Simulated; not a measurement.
# SiPH (singlet): from Hartree-Fock to the top rungs at distance Si1–P2 = 1.944 Å, 6-31G, part 2 of 2

Gaussian basis; 6-31G, core rule «outside noble gas», up to 10 orbitals frozen. The steps go on from the part before.

### 14 CASSCF and NEVPT2, 10 electrons in 9 orbitals

in.yaml

```yaml
crystal:
  periodic: [false, false, false]
  atoms:
    - {symbol: Si, position_ang: [0.000000, 0.000000, 0.153800]}
    - {symbol: P, position_ang: [0.000000, 0.000000, -1.790600]}
    - {symbol: H, position_ang: [0.000000, 0.000000, 1.636800]}
basis:
  gaussian: {orbitals: 6-31G}
correlation: {method: sc_nevpt2, electrons: outside_noble_gas, active_space: {window: {electrons: 10, orbitals: 9}, shells: [{species: H, l: s, shell: 1}, {species: P, l: s, shell: 3}, {species: P, l: p, shell: 3}, {species: Si, l: s, shell: 3}, {species: Si, l: p, shell: 3}]}}
```

Command:

```bash
> dft run in.yaml --threads 1 --pin off --events-out ev --progress --plain --max-ram 2393MiB
```

Standard output:

```text
Functional definition: HF
  name "HF"
  cite "Fock, Z. Phys. 61, 126 (1930) doi:10.1007/BF01340294"
  parent pbe
  exchange = exact_x
  correlation = 0
541 factors; integrals over basis functions are off by at most 4.6e-8 eV
mean field evaluation 1: about -17143.8894 eV, gradient 1.7e1 eV
mean field evaluation 2: about -17143.8938 eV, gradient 1.7e1 eV
mean field evaluation 4: about -17145.2176 eV, gradient 1.3e0 eV
mean field evaluation 8: about -17145.2375 eV, gradient 3.3e-2 eV
mean field -17145.23752241 eV, -630.0758574892 hartree, gradient 1.9e-6 eV, S^2 0.000000; 0 other end points of the search recorded, 0 dependent functions left out; unrestricted orbitals would lower it
reference -17145.23752241 eV, -630.0758574892 hartree; 15, 15 occupied and 13, 13 virtual orbitals, 541 factors
state -17148.41113921 eV, -630.1924857553 hartree
state -17148.41113921 eV, -630.1924857553 hartree; corrected -17149.04932208 eV, -630.2159385433 hartree
Total energy: -17149.04932208 eV, -630.2159385433 hartree
Checks for a lower state left out: starts, orbital_swaps
```

It took 2.9 s on 1 thread of Arm Neoverse V2, shared host.

From the report: 4,076 determinants; active occupations 1.99, 1.97, 1.95, 1.90, 1.90, 0.11, 0.11, 0.06, 0.02.

### 15 Full CI

in.yaml

```yaml
crystal:
  periodic: [false, false, false]
  atoms:
    - {symbol: Si, position_ang: [0.000000, 0.000000, 0.153800]}
    - {symbol: P, position_ang: [0.000000, 0.000000, -1.790600]}
    - {symbol: H, position_ang: [0.000000, 0.000000, 1.636800]}
basis:
  gaussian: {orbitals: 6-31G}
correlation: {method: fci, electrons: outside_noble_gas}
```

Same command.

Standard output:

```text
Functional definition: HF
  name "HF"
  cite "Fock, Z. Phys. 61, 126 (1930) doi:10.1007/BF01340294"
  parent pbe
  exchange = exact_x
  correlation = 0
541 factors; integrals over basis functions are off by at most 4.6e-8 eV
mean field evaluation 1: about -17143.8894 eV, gradient 1.7e1 eV
mean field evaluation 2: about -17143.8938 eV, gradient 1.7e1 eV
mean field evaluation 4: about -17145.2176 eV, gradient 1.3e0 eV
mean field evaluation 8: about -17145.2375 eV, gradient 3.3e-2 eV
mean field -17145.23752241 eV, -630.0758574892 hartree, gradient 1.9e-6 eV, S^2 0.000000; 0 other end points of the search recorded, 0 dependent functions left out; unrestricted orbitals would lower it
mean field evaluation 16: about -17145.5167 eV, gradient 9.6e-1 eV
10 core orbitals not correlated: weight in the atoms' cores, before any rotation towards them, 1.000 or more for the frozen orbitals, at most 0.000 for the correlated occupied ones
reference -17145.23752241 eV, -630.0758574892 hartree; 5, 5 occupied and 13, 13 virtual orbitals, 541 factors
state -17149.31065701 eV, -630.2255424250 hartree
Total energy: -17149.31065701 eV, -630.2255424250 hartree
```

Run time: 83 s. Hardware: 1 thread of Arm Neoverse V2, shared host; peak memory 1.2 GiB.

From the report: 18,367,552 determinants, symmetry A1.

### 16 Natural occupations

Natural occupations of the FCI state about the gap (report; correlated orbitals 1 to 10): 1.983, 1.960, 1.944, 1.888, 1.888, 0.110, 0.110, 0.064, 0.017, 0.009. The count of effectively unpaired electrons, Σ n²(2 − n)², is 0.21; a single determinant of this spin has 0.

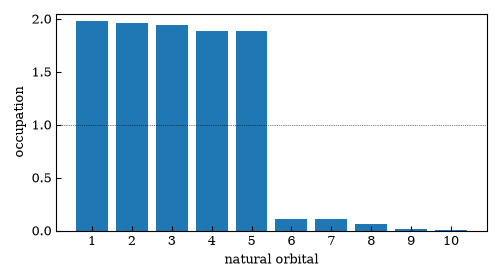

Natural occupations of the FCI state.

### 17 Misses and costs

The yardstick is full CI for this spin, exact in this basis with these frozen cores. Rows without a time come out of other runs: HF, MP2 and CCSD of CCSD(T), CCSDT of CCSDT(Q), CASSCF and MRCISD of the multireference runs.

Differences are taken before rounding.

```tsv
method	energy from the lowest RHF (kJ/mol)	from FCI (kJ/mol)	time
RHF	0.0	+393.0	
UHF	-28.4	+364.6	0.3 s
RMP2	-344.7	+48.3	
CISD	-341.6	+51.4	0.48 s
RCCSD	-375.2	+17.8	
RCCSD(T)	-387.8	+5.2	0.27 s
BCCD(T)	-387.9	+5.1	0.33 s
RCCSDT	-389.5	+3.5	
CISDTQ	-389.0	+4.0	2 s
RCCSDT(Q)	-393.0	0.0	0.78 s
RCCSDTQ	-392.5	+0.5	6 s
CASSCF pair	-59.3	+333.8	
NEVPT2 pair	-338.5	+54.5	0.42 s
MRCISD pair	-353.2	+39.8	
MRCISD+Q pair	-385.6	+7.5	0.51 s
CASSCF valence	-306.2	+86.8	
NEVPT2 valence	-367.8	+25.2	2.9 s
MRCISD valence	-390.4	+2.6	
MRCISD+Q valence	-392.5	+0.5	4 s
FCI	-393.0	0	83 s
```

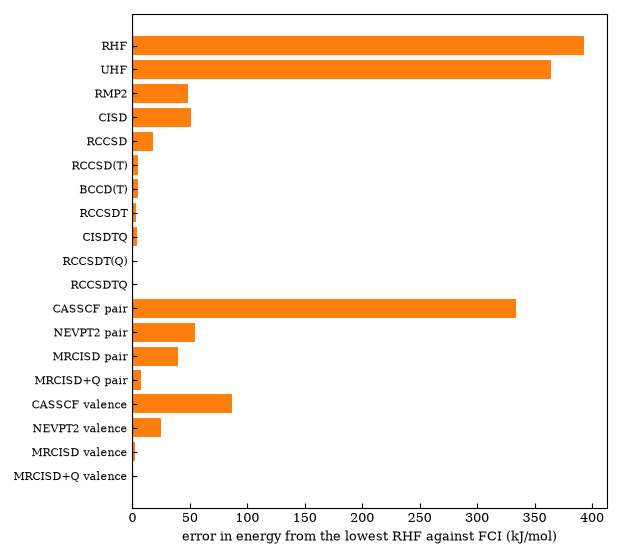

Error of each method against FCI.

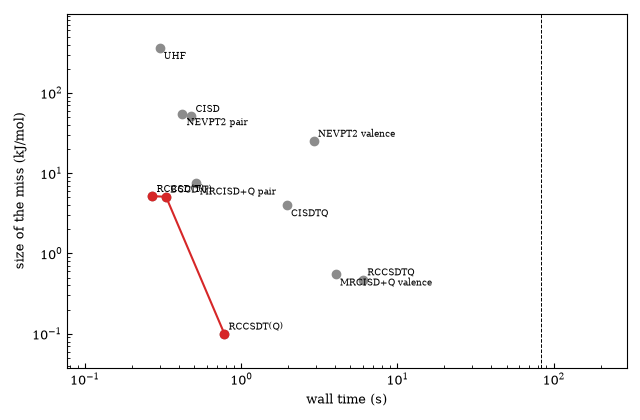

Accuracy for the time spent; red marks the levels that beat every quicker one drawn (of those quicker than the yardstick), and the dashed line is the time of FCI. Misses under 0.1 kJ/mol are drawn at that value. Times are from a shared host.

Not comparable, so not listed: CCSD(T) on UHF; CCSDT(Q) on UHF (they don't share determinant, frozen orbitals or solution with the rows shown, or repeat one).

### 18 Summary of results

This closing draws on all 2 parts.

```
                         quantity                                                                 value
         FCI below the RHF energy                                                            -4.0733 eV
                    RMP2 from FCI                                                          +48.3 kJ/mol
                   RCCSD from FCI                                                          +17.8 kJ/mol
                RCCSD(T) from FCI                                                           +5.2 kJ/mol
               RCCSDT(Q) from FCI                                                            0.0 kJ/mol
             NEVPT2 pair from FCI                                                          +54.5 kJ/mol
           MRCISD+Q pair from FCI                                                           +7.5 kJ/mol
          NEVPT2 valence from FCI                                                          +25.2 kJ/mol
levels within 1 kcal/mol (43 meV)  RCCSDT, CISDTQ, RCCSDT(Q), RCCSDTQ, MRCISD valence, MRCISD+Q valence
                    T1 diagnostic                                                                 0.019
   effectively unpaired electrons                                                                  0.21
```

What this shows: RCCSD(T) misses by +5.2 kJ/mol, 1.3 % of the correlation energy. The occupations show some static correlation. Of the multireference levels listed MRCISD+Q valence comes nearest in total energy (+0.5 kJ/mol), which doesn't show that its space is the better one. These misses are within one basis, not against nature.

RCCSDT(Q) reaches 0.0 kJ/mol from the reference in 0.78 s, where FCI took 83 s; the quickest level in the cost chart, RCCSD(T), takes 0.27 s and misses by 5.2 kJ/mol.
